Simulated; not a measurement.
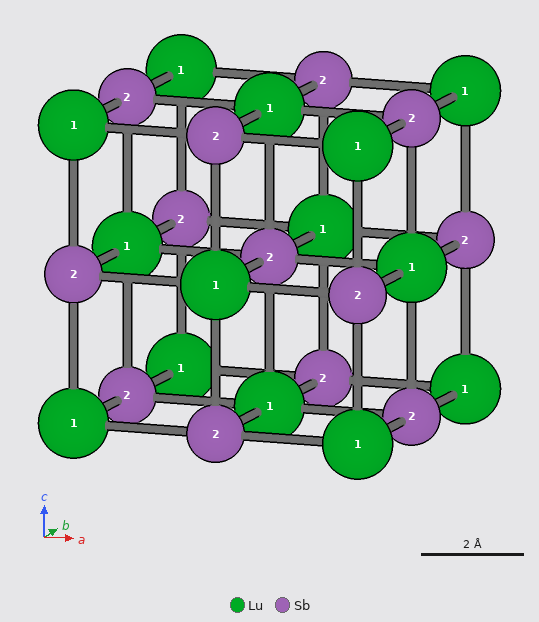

*The structure (ball-and-stick view of the cell 4 times as large as that of the calculation, set on its symmetry axes, seen slightly off an axis; atoms are numbered from 1 in the order of the input).*

Near neighbours in the crystal (not all of them lie inside the picture): Lu has 6 Sb at 3.00 Å; Sb has 6 Lu at 3.00 Å.

# Elastic-constant calculation of LuSb

System: LuSb (Fm-3m, 2 atoms in the cell).
Method: DFT, PBEsol, plane waves, PAW, no spin polarisation.

The structure derives from a Materials Project entry. Figures and captions count atoms from 1; the log counts them from 0 in places.

## Log
```
Engine: dft, aarch64-unknown-linux-gnu
Pseudopotentials: kind: paw
Pseudopotential: Lu, paw, valence charge 25, recommended cutoff 420 eV (normal), Lu.paw
Pseudopotential: Sb, paw, valence charge 15, recommended cutoff 420 eV (normal), Sb.paw
Functional definition: PBEsol
  exchange = pbesol_x
  correlation = pbesol_c
Crystal: 2 atoms, lattice volume = 53.905 Å³
Basis set: ecut = 420 eV, 1067 PW (Γ), exchange–correlation on 60×60×60 points (8 copies of the dense FFT grid, shifted against one another)
Bands: 24, of which v1, the nominal top of the filled ones, is band 20 counted from 1 (19 counted from 0)
Symmetry: 48 space group operations
Space group: Fm-3m (ITA 225), of the structure as read, at distance tolerance 3.8e-5 Å
k-points: 195 of 5832
Non-local potential: Lu, projectors of the file, l = 0: 3, l = 1: 2, l = 2: 2, l = 3: 3
Non-local potential: Sb, projectors of the file, l = 0: 2, l = 1: 2, l = 2: 2, l = 3: 2
PAW form: soft (Blöchl's): semilocal exchange-correlation on the pseudo side does not see the compensation charge
PAW frozen core: Lu, regenerated for the run's functional, and the local potential with it (the file was generated under x = pbe(κ = 0.804, μ = 0.2195149727645171), c = pbe(β = 0.06672455060314922))
PAW frozen core: Sb, regenerated for the run's functional, and the local potential with it (the file was generated under x = pbe(κ = 0.804, μ = 0.2195149727645171), c = pbe(β = 0.06672455060314922))
PAW one-centre angular grid: Lu, 590 points (default); XC on 64 Gauss nodes
PAW one-centre angular grid: Sb, 590 points (default); XC on 64 Gauss nodes
Initial density: superposition of atomic densities (neutral atoms: chi_scale 0, normalization atom), corrected by the library's trained network
Initial wavefunctions: pseudopotential atomic-orbital guess
Functional: x = pbesol(κ = 0.804, μ = 0.12345679012345678), c = pbesol(β = 0.046)
SCF iter   1: F=—  HF=-21021.630152 eV  |F-HF|=—  |Δ(HF+E_count)|=         —  Δρ=2.43e-3  dr2=2.36e-3  ethr=1.77e-3  ⟨swp⟩=5.7  Hψ=22641  notcnv=0
SCF iter   2: F=—  HF=-21021.626152 eV  |F-HF|=—  |Δ(HF+E_count)|=   4.00e-3  Δρ=9.79e-4  dr2=3.84e-4  ethr=5.89e-6  ⟨swp⟩=3.2  Hψ=14000  notcnv=0
SCF iter   3: F=—  HF=-21021.625711 eV  |F-HF|=—  |Δ(HF+E_count)|=   4.41e-4  Δρ=7.15e-4  dr2=1.26e-4  ethr=9.60e-7  ⟨swp⟩=3.0  Hψ=10352  notcnv=0
SCF iter   4: F=—  HF=-21021.625722 eV  |F-HF|=—  |Δ(HF+E_count)|=   1.07e-5  Δρ=3.14e-4  dr2=1.70e-5  ethr=3.16e-7  ⟨swp⟩=2.2  Hψ=7705  notcnv=0
SCF iter   5: F=—  HF=-21021.625738 eV  |F-HF|=—  |Δ(HF+E_count)|=   1.62e-5  Δρ=8.32e-5  dr2=2.69e-6  ethr=4.26e-8  ⟨swp⟩=2.0  Hψ=7492  notcnv=0
SCF iter   6: F=—  HF=-21021.625739 eV  |F-HF|=—  |Δ(HF+E_count)|=   6.55e-7  Δρ=1.19e-5  dr2=5.17e-8  ethr=6.71e-9  ⟨swp⟩=2.2  Hψ=8589  notcnv=0
SCF iter   7: F=—  HF=-21021.625738 eV  |F-HF|=—  |Δ(HF+E_count)|=   4.92e-8  Δρ=8.10e-7  dr2=3.49e-10  ethr=1.29e-10  ⟨swp⟩=3.5  Hψ=11854  notcnv=0
SCF iter   8: F=—  HF=-21021.625738 eV  |F-HF|=—  |Δ(HF+E_count)|=   1.35e-9  Δρ=3.23e-7  dr2=2.41e-11  ethr=8.72e-13 (applied; sched 1.00e-12)  ⟨swp⟩=3.0  Hψ=11990  notcnv=0
SCF iter   9: F=—  HF=-21021.625738 eV  |F-HF|=—  |Δ(HF+E_count)|=  5.82e-11  Δρ=2.69e-8  dr2=1.74e-13  ethr=6.01e-14 (applied; sched 1.00e-12)  ⟨swp⟩=3.0  Hψ=10168  notcnv=0
SCF iter  10: F=-21021.625738 eV  HF=-21021.625738 eV  |F-HF|=7.28e-12  |Δ(HF+E_count)|=  7.28e-12  Δρ=4.22e-9  dr2=4.17e-15  ethr=1.00e-12  ⟨swp⟩=7.3  Hψ=27397  notcnv=0
SCF 1 converged in 10 iterations: F = -21021.625738 eV  dr2 = 4.17e-15
  greatest PAW one-centre occupation: 0.998 electrons in one spin orbital (limit 2), on the Lu atom at site 0 (counted from 0), in its partial waves of l = 0
Crystal: 2 atoms, lattice volume = 53.474 Å³
Basis set: ecut = 420 eV, 1049 PW (Γ), exchange–correlation on 60×60×60 points (8 copies of the dense FFT grid, shifted against one another)
Symmetry: 16 space group operations
k-points: 480 of 5832
Initial density: handed on by an earlier stage of this run
Initial wavefunctions: those handed on with the density
iter 1 solved again at ethr=1.85e-6 eV; its pass at ethr=3.10e-3 eV (dr2=7.39e-4 eV) is discarded
SCF iter   1: F=—  HF=-21021.624213 eV  |F-HF|=—  |Δ(HF+E_count)|=         —  Δρ=9.11e-4  dr2=8.04e-4  ethr=1.85e-6  ⟨swp⟩=3.0  Hψ=84025  notcnv=0
SCF iter   2: F=—  HF=-21021.623911 eV  |F-HF|=—  |Δ(HF+E_count)|=   3.03e-4  Δρ=3.03e-4  dr2=5.46e-5  ethr=1.85e-6  ⟨swp⟩=2.0  Hψ=16938  notcnv=0
SCF iter   3: F=—  HF=-21021.623898 eV  |F-HF|=—  |Δ(HF+E_count)|=   1.31e-5  Δρ=1.03e-4  dr2=7.28e-6  ethr=1.37e-7  ⟨swp⟩=2.1  Hψ=21529  notcnv=0
SCF iter   4: F=—  HF=-21021.623893 eV  |F-HF|=—  |Δ(HF+E_count)|=   4.03e-6  Δρ=6.05e-5  dr2=1.10e-6  ethr=1.82e-8  ⟨swp⟩=3.5  Hψ=28349  notcnv=0
SCF iter   5: F=—  HF=-21021.623893 eV  |F-HF|=—  |Δ(HF+E_count)|=   3.64e-7  Δρ=2.09e-5  dr2=1.06e-7  ethr=2.75e-9  ⟨swp⟩=2.3  Hψ=21978  notcnv=0
SCF iter   6: F=—  HF=-21021.623893 eV  |F-HF|=—  |Δ(HF+E_count)|=   1.04e-8  Δρ=5.01e-6  dr2=5.72e-9  ethr=2.65e-10  ⟨swp⟩=2.2  Hψ=19913  notcnv=0
SCF iter   7: F=—  HF=-21021.623893 eV  |F-HF|=—  |Δ(HF+E_count)|=  4.87e-10  Δρ=6.03e-7  dr2=7.90e-11  ethr=1.43e-11  ⟨swp⟩=2.2  Hψ=21260  notcnv=0
SCF iter   8: F=—  HF=-21021.623893 eV  |F-HF|=—  |Δ(HF+E_count)|=  3.64e-12  Δρ=6.19e-8  dr2=1.06e-12  ethr=1.98e-13 (applied; sched 1.00e-12)  ⟨swp⟩=2.6  Hψ=23046  notcnv=0
SCF iter   9: F=—  HF=-21021.623893 eV  |F-HF|=—  |Δ(HF+E_count)|=  3.64e-12  Δρ=2.10e-8  dr2=1.21e-13  ethr=1.00e-12  ⟨swp⟩=7.1  Hψ=67923  notcnv=0
SCF iter  10: F=-21021.623893 eV  HF=-21021.623893 eV  |F-HF|=1.09e-11  |Δ(HF+E_count)|=  3.64e-12  Δρ=4.52e-9  dr2=5.19e-15  ethr=1.00e-12  ⟨swp⟩=5.9  Hψ=55162  notcnv=0
SCF 2 converged in 10 iterations: F = -21021.623893 eV  dr2 = 5.19e-15
Crystal: 2 atoms, lattice volume = 54.337 Å³
iter 1 solved again at ethr=2.16e-9 eV; its pass at ethr=3.10e-3 eV (dr2=8.66e-7 eV) is discarded
SCF iter   1: F=—  HF=-21021.623912 eV  |F-HF|=—  |Δ(HF+E_count)|=         —  Δρ=5.99e-5  dr2=9.22e-7  ethr=2.16e-9  ⟨swp⟩=3.3  Hψ=80563  notcnv=0
SCF iter   2: F=—  HF=-21021.623913 eV  |F-HF|=—  |Δ(HF+E_count)|=   1.21e-6  Δρ=2.73e-5  dr2=7.28e-8  ethr=2.16e-9  ⟨swp⟩=2.0  Hψ=16909  notcnv=0
SCF iter   3: F=—  HF=-21021.623913 eV  |F-HF|=—  |Δ(HF+E_count)|=   1.11e-7  Δρ=9.32e-6  dr2=6.38e-9  ethr=1.82e-10  ⟨swp⟩=2.0  Hψ=21191  notcnv=0
SCF iter   4: F=—  HF=-21021.623913 eV  |F-HF|=—  |Δ(HF+E_count)|=  6.77e-10  Δρ=5.86e-6  dr2=1.95e-9  ethr=1.60e-11  ⟨swp⟩=3.0  Hψ=28616  notcnv=0
SCF iter   5: F=—  HF=-21021.623913 eV  |F-HF|=—  |Δ(HF+E_count)|=   4.90e-9  Δρ=2.48e-6  dr2=1.84e-10  ethr=4.87e-12  ⟨swp⟩=2.0  Hψ=19076  notcnv=0
SCF iter   6: F=—  HF=-21021.623913 eV  |F-HF|=—  |Δ(HF+E_count)|=   1.11e-9  Δρ=8.20e-7  dr2=1.91e-11  ethr=4.60e-13 (applied; sched 1.00e-12)  ⟨swp⟩=2.0  Hψ=20842  notcnv=0
SCF iter   7: F=—  HF=-21021.623913 eV  |F-HF|=—  |Δ(HF+E_count)|=  1.35e-10  Δρ=1.51e-7  dr2=8.11e-13  ethr=4.77e-14 (applied; sched 1.00e-12)  ⟨swp⟩=2.7  Hψ=22870  notcnv=0
SCF iter   8: F=-21021.623913 eV  HF=-21021.623913 eV  |F-HF|=7.28e-12  |Δ(HF+E_count)|=  7.28e-12  Δρ=1.56e-8  dr2=2.73e-14  ethr=1.00e-12  ⟨swp⟩=6.9  Hψ=64752  notcnv=0
SCF 3 converged in 8 iterations: F = -21021.623913 eV  dr2 = 2.73e-14
Basis set: ecut = 420 eV, 1063 PW (Γ), exchange–correlation on 60×60×60 points (8 copies of the dense FFT grid, shifted against one another)
Symmetry: 8 space group operations
k-points: 865 of 5832
iter 1 solved again at ethr=1.63e-7 eV; its pass at ethr=3.10e-3 eV (dr2=6.53e-5 eV) is discarded
SCF iter   1: F=—  HF=-21021.625447 eV  |F-HF|=—  |Δ(HF+E_count)|=         —  Δρ=2.76e-4  dr2=2.46e-5  ethr=1.63e-7  ⟨swp⟩=3.9  Hψ=150117  notcnv=0
SCF iter   2: F=—  HF=-21021.625446 eV  |F-HF|=—  |Δ(HF+E_count)|=   4.95e-7  Δρ=1.25e-4  dr2=5.40e-6  ethr=6.15e-8  ⟨swp⟩=1.4  Hψ=24460  notcnv=0
SCF iter   3: F=—  HF=-21021.625447 eV  |F-HF|=—  |Δ(HF+E_count)|=   8.23e-7  Δρ=1.26e-5  dr2=5.45e-8  ethr=1.35e-8  ⟨swp⟩=2.2  Hψ=36947  notcnv=0
SCF iter   4: F=—  HF=-21021.625447 eV  |F-HF|=—  |Δ(HF+E_count)|=   6.95e-8  Δρ=1.24e-5  dr2=6.72e-8  ethr=1.36e-10  ⟨swp⟩=3.0  Hψ=53814  notcnv=0
SCF iter   5: F=—  HF=-21021.625447 eV  |F-HF|=—  |Δ(HF+E_count)|=   6.29e-8  Δρ=1.95e-6  dr2=7.34e-10  ethr=1.36e-10  ⟨swp⟩=3.0  Hψ=42964  notcnv=0
SCF iter   6: F=—  HF=-21021.625447 eV  |F-HF|=—  |Δ(HF+E_count)|=  1.20e-10  Δρ=4.47e-7  dr2=9.45e-11  ethr=1.83e-12  ⟨swp⟩=3.2  Hψ=49509  notcnv=0
SCF iter   7: F=—  HF=-21021.625447 eV  |F-HF|=—  |Δ(HF+E_count)|=  2.55e-11  Δρ=1.22e-7  dr2=7.68e-12  ethr=2.36e-13 (applied; sched 1.00e-12)  ⟨swp⟩=2.5  Hψ=39270  notcnv=0
SCF iter   8: F=—  HF=-21021.625447 eV  |F-HF|=—  |Δ(HF+E_count)|=    0.00e0  Δρ=2.04e-8  dr2=1.38e-13  ethr=1.92e-14 (applied; sched 1.00e-12)  ⟨swp⟩=2.2  Hψ=39216  notcnv=0
SCF iter   9: F=-21021.625447 eV  HF=-21021.625447 eV  |F-HF|=0.00e0  |Δ(HF+E_count)|=    0.00e0  Δρ=2.90e-9  dr2=1.45e-15  ethr=1.00e-12  ⟨swp⟩=6.1  Hψ=110223  notcnv=0
SCF 4 converged in 9 iterations: F = -21021.625447 eV  dr2 = 1.45e-15
iter 1 solved again at ethr=1.49e-10 eV; its pass at ethr=3.10e-3 eV (dr2=5.96e-8 eV) is discarded
SCF iter   1: F=—  HF=-21021.625446 eV  |F-HF|=—  |Δ(HF+E_count)|=         —  Δρ=2.69e-5  dr2=2.85e-8  ethr=1.49e-10  ⟨swp⟩=4.4  Hψ=160540  notcnv=0
SCF iter   2: F=—  HF=-21021.625447 eV  |F-HF|=—  |Δ(HF+E_count)|=   1.06e-6  Δρ=1.34e-5  dr2=4.35e-9  ethr=7.11e-11  ⟨swp⟩=2.0  Hψ=32386  notcnv=0
SCF iter   3: F=—  HF=-21021.625447 eV  |F-HF|=—  |Δ(HF+E_count)|=   1.68e-8  Δρ=6.02e-6  dr2=1.04e-9  ethr=1.09e-11  ⟨swp⟩=2.1  Hψ=38759  notcnv=0
SCF iter   4: F=—  HF=-21021.625447 eV  |F-HF|=—  |Δ(HF+E_count)|=   3.50e-9  Δρ=1.88e-6  dr2=1.24e-10  ethr=2.61e-12  ⟨swp⟩=2.7  Hψ=44575  notcnv=0
SCF iter   5: F=—  HF=-21021.625447 eV  |F-HF|=—  |Δ(HF+E_count)|=  3.27e-10  Δρ=3.26e-7  dr2=3.04e-12  ethr=3.09e-13 (applied; sched 1.00e-12)  ⟨swp⟩=2.7  Hψ=41880  notcnv=0
SCF iter   6: F=—  HF=-21021.625447 eV  |F-HF|=—  |Δ(HF+E_count)|=  1.46e-11  Δρ=4.84e-8  dr2=1.64e-13  ethr=7.60e-15 (applied; sched 1.00e-12)  ⟨swp⟩=2.4  Hψ=36613  notcnv=0
SCF iter   7: F=-21021.625447 eV  HF=-21021.625447 eV  |F-HF|=7.28e-12  |Δ(HF+E_count)|=    0.00e0  Δρ=3.34e-9  dr2=3.45e-15  ethr=1.00e-12  ⟨swp⟩=6.2  Hψ=109136  notcnv=0
SCF 5 converged in 7 iterations: F = -21021.625447 eV  dr2 = 3.45e-15
SCF converged after 10 iterations
Free energy (F): -21021.625738 eV
Harris-Foulkes:  -21021.625738 eV  (|F-HF|=7.28e-12)
Internal energy: -21021.623455 eV  (E = F + TS)
E sigma→0 (E₀):  -21021.624597 eV
Entropy (-TS):   -0.002284 eV (-1.142 meV/atom)
Fermi energy:    12.849757 eV
--- Per-component energies (eV) ---
  E_band       = -147.290303
  E_kinetic    = 628.841756
  E_local      = -8433.849574  (includes V_loc(G=0)·N_el)
  E_nonlocal   = 947.297120
  E_hartree    = 3606.981066
  E_xc         = -355.270709
  E_vxc        = -355.937433  (∫ρ·V_xc dr)
  E_paw        = -11756.659265  (= ΣΔE_a)
  E_vpaw       = -147.604340  (= ΣTr[D̂ρ^β])
  E_aug_tail   = 0.000032  (compensation charges beyond the density's cutoff)
  E_ewald      = -5660.487905
  E_core_change = 1.524025  (= ΣΔE_core)
  E_smearing   = -0.002284  (= −TS)
  E_closure    = -0.000000  (closes the sum)
  Σ components = -21021.625738   (vs F -21021.625738, Δ=0.00e0)
--- Forces (eV/Å), atoms counted from 1 ---
  atom   1  Lu    -0.00000000     0.00000000     0.00000000
  atom   2  Sb     0.00000000    -0.00000000     0.00000000
  max |Σ_I F_I| component: 4.75e-29 eV/Å
--- Stress (GPa, compression-positive) ---
       -0.018615       0.000000       0.000000
       -0.000000      -0.018615      -0.000000
        0.000000       0.000000      -0.018615
  P = ⅓ Tr σ = -0.0186 GPa (-0.186 kbar)
--- Band table (eV; the first three rows and the last of 195) ---
  k-point 0: bands = ["-43.5759", "-15.2362", "-15.2362", "-15.1964", "-15.1964", "-15.1964", "-14.2441", "-14.2441", "-14.2441", "2.2436", "7.6223", "7.6223", "7.6223", "7.6399", "7.6717", "7.6717", "7.6717", "13.7706", "13.7706", "13.7706", "14.0272", "14.0272", "14.0272", "14.8259"]
  k-point 1: bands = ["-43.5759", "-15.2383", "-15.2383", "-15.1966", "-15.1963", "-15.1963", "-14.2461", "-14.2418", "-14.2418", "2.2820", "7.6218", "7.6234", "7.6234", "7.6403", "7.6711", "7.6711", "7.6717", "13.1788", "13.4149", "13.4149", "14.1514", "14.1514", "14.3417", "15.1509"]
  k-point 2: bands = ["-43.5758", "-15.2443", "-15.2443", "-15.1970", "-15.1960", "-15.1960", "-14.2519", "-14.2353", "-14.2353", "2.3958", "7.6205", "7.6265", "7.6265", "7.6416", "7.6693", "7.6693", "7.6718", "12.3330", "12.8978", "12.8978", "14.2958", "14.2958", "14.5197", "15.8005"]
  k-point 194: bands = ["-43.5740", "-15.2781", "-15.2349", "-15.1965", "-15.1945", "-15.1878", "-14.2884", "-14.2821", "-14.2198", "4.0829", "7.6364", "7.6458", "7.6492", "7.6582", "7.6586", "7.6611", "7.6773", "9.8869", "10.1395", "10.1662", "15.0745", "15.2809", "15.7774", "17.0049"]
--- Elastic constants: 2 strain directions × 2 members + reference (group order 48) ---
  dense FFT box of the reference and of every strained cell: 30×30×30
  strains applied: 11, 23; error gains: componentwise 1.00 (the most a stress slope's error grows in a printed constant), spectral 1.73 (1 for all six strains in a standard setting)
  C = ∂σ_k/∂η_j (tension-positive GPa; Voigt order 11 22 33 23 13 12):
       170.472     16.574     16.574     -0.000      0.000      0.000
        16.574    170.472     16.574      0.000      0.000      0.000
        16.574     16.574    170.472      0.000     -0.000      0.000
        -0.000      0.000      0.000     26.988      0.000      0.000
        -0.000      0.000      0.000     -0.000     26.988     -0.000
         0.000     -0.000     -0.000     -0.000     -0.000     26.988
  reference stress σ⁰ (GPa):      0.019      0.019      0.019      0.000     -0.000      0.000
  C* (energy form; C + prestress term) asymmetry max|C*_kj − C*_jk| = 7.105e-15 GPa — a small one proves nothing (zero by symmetry where the batch's group is 432, −43m or m−3m); a large one is finite-difference/SCF noise where every solve meets its electron count
  moduli (Voigt/Reuss/Hill, GPa): K = 67.87/67.87/67.87   G = 46.97/36.46/41.71   E = 103.87   ν = 0.245
  mechanically stable: yes (min eigenvalue of sym C = 26.99 GPa)
  strain η (Voigt 11):  stress-route row diagonal C_11 = 170.47 GPa, energy-path curvature d²(F+E_count+ΔE)/dδ²/Ω₀ = 170.37 GPa
         δ    σ_11 (GPa)             F (eV)   n_scf  n_hpsi   n_pw
    -8.000e-3      -1.4121      -21021.6238931      10  370733   1058   relax 0 steps, max|allowed force component| 4.85e-29 eV/Å
     8.000e-3       1.3155      -21021.6239135       8  285429   1077   relax 0 steps, max|allowed force component| 3.83e-29 eV/Å
  strain η (Voigt 23):  stress-route row diagonal C_44 = 26.99 GPa, energy-path curvature d²(F+E_count+ΔE)/dδ²/Ω₀ = 26.99 GPa
         δ    σ_23 (GPa)             F (eV)   n_scf  n_hpsi   n_pw
    -8.000e-3      -0.2159      -21021.6254471       9  565672   1068   relax 0 steps, max|allowed force component| 6.86e-29 eV/Å
     8.000e-3       0.2159      -21021.6254471       7  483009   1068   relax 0 steps, max|allowed force component| 9.15e-29 eV/Å
```

## File elastic.tsv
```
# convention: tension-positive GPa; Voigt order 11 22 33 23 13 12; engineering shear strains; stresses and constants hold the Pulay correction, whose part of sigma0, of c and of each member's stress the lines and columns named pulay_correction_..._gpa give (of
# sigma0_gpa = 1.8614848960e-2 1.8614848960e-2 1.8614848960e-2 1.3896667098e-16 -0.0000000000e0 1.8528889464e-16
# pulay_correction_sigma0_gpa = -4.2164914170e-2 -4.2164914170e-2 -4.2164914170e-2 -1.4136420795e-20 -1.4136420795e-20 -3.3927409908e-20
# c_energy_asymmetry_gpa = 7.1054273576e-15
# group_order = 48
# error_gain_componentwise = 1.0000000000e0	error_gain_spectral = 1.7320508076e0
# k_voigt_gpa = 6.7873374807e1	k_reuss_gpa = 6.7873374807e1	k_hill_gpa = 6.7873374807e1
# g_voigt_gpa = 4.6972707982e1	g_reuss_gpa = 3.6456390162e1	g_hill_gpa = 4.1714549072e1
# youngs_gpa = 1.0386532264e2	poisson = 2.4495319916e-1
# min_eigenvalue_gpa = 2.6988368099e1	stable = true
# k	c_k1_gpa	c_k2_gpa	c_k3_gpa	c_k4_gpa	c_k5_gpa	c_k6_gpa	c_energy_k1_gpa	c_energy_k2_gpa	c_energy_k3_gpa	c_energy_k4_gpa	c_energy_k5_gpa	c_energy_k6_gpa	pulay_correction_c_k1_gpa	pulay_correction_c_k2_gpa	pulay_correction_c_k3_gpa	pulay_correction_c_k4_gpa	pu
```

This output came from the following input.

## Input
```yaml
crystal:
  lattice:
    - [0.0, 2.99824664893, 2.99824664893]
    - [2.99824664893, 0.0, 2.99824664893]
    - [2.99824664893, 2.99824664893, 0.0]
  atoms:
    - { symbol: Lu, position: [0.0, 0.0, 0.0] }
    - { symbol: Sb, position: [0.5, 0.5, 0.5] }
kpoints:
  mp_grid: { grid: [18, 18, 18] }
scf:
  occupations: { method: fermi_dirac, width: 0.05 }
  mixing: { preconditioner: none }
hamiltonian:
  xc: pbesol
  pseudopotentials: { kind: paw }
elastic:
  mode: relaxed_ion
  stencil: two_point
  amplitude: 0.008
```

Launch command:
```bash
dft run input.yaml --threads 1 --pin off --max-ram 2560MiB --backend cpu --events-out ev --progress --plain --runs-dir out
```

## Results in brief

| quantity | value |
| --- | --- |
| outcome | converged |
| space group (tolerance 0.01 Å) | Fm-3m (225) |
| electrons treated | 40 |
| free energy | −21021.6257 eV |
| Fermi energy | 12.850 eV |
| pressure | −0.02 GPa |
| largest force (length of the vector) | under 0.001 eV/Å |
| hardware | 1 thread of Arm Neoverse V1, 24 GiB of memory available, shared host |
| wall time | 4.4 min |
| peak memory | 1.1 GiB |

## Remarks

Settings chosen away from the usual ones: kpoints.mp_grid.grid = [18, 18, 18], scf.mixing.preconditioner = "none".
